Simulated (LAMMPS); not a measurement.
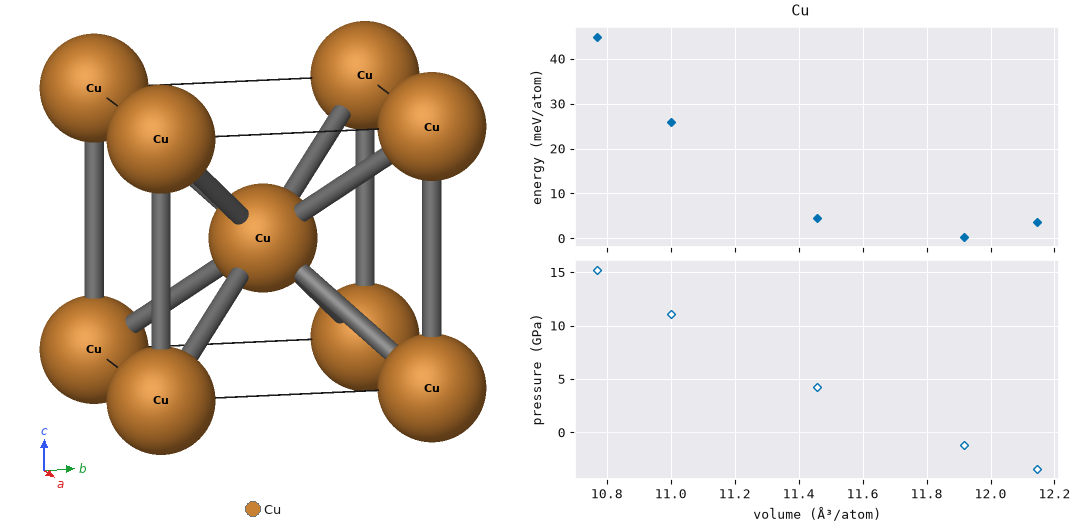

The picture above shows the energy and pressure against volume for Cu, space group I4/mmm (No. 139). The conventional cell is drawn beside the plot.

Starting cell:
```yaml
crystal:
  lattice:
    - [-1.44279, 1.44279, 1.37608]
    - [1.44279, -1.44279, 1.37608]
    - [1.44279, 1.44279, -1.37608]
  atoms:
    - { symbol: Cu, position: [0.00000, 0.00000, 0.00000] }
```

Calculation (LAMMPS 22 Jul 2025 update 4): interatomic potential or force field; energies at scaled volumes of the given cell, shape and fractions fixed unless a setting frees them, counted from the fit's minimum, third-order Birch-Murnaghan fit.

method EAM; potentials Cu_mishin1.eam.alloy.

The points at volume 11.23 Å³/atom and 11.69 Å³/atom are left out of the plot. What values does the calculation give there?

```
volume (Å³/atom)  energy (meV/atom)  pressure (GPa)
           11.23              12.78            7.45
           11.69               0.52            1.38
```

Limits of the calculation: shape and atomic fractions are frozen while scaling, which makes layered, chain and framework solids too stiff.

Time and hardware: the LAMMPS run behind this took 0.12 s of wall time on one thread of Arm Neoverse V1. Launch command: `lmp -in in.lammps -log none -nocite`. The host was shared, so the time is rough.
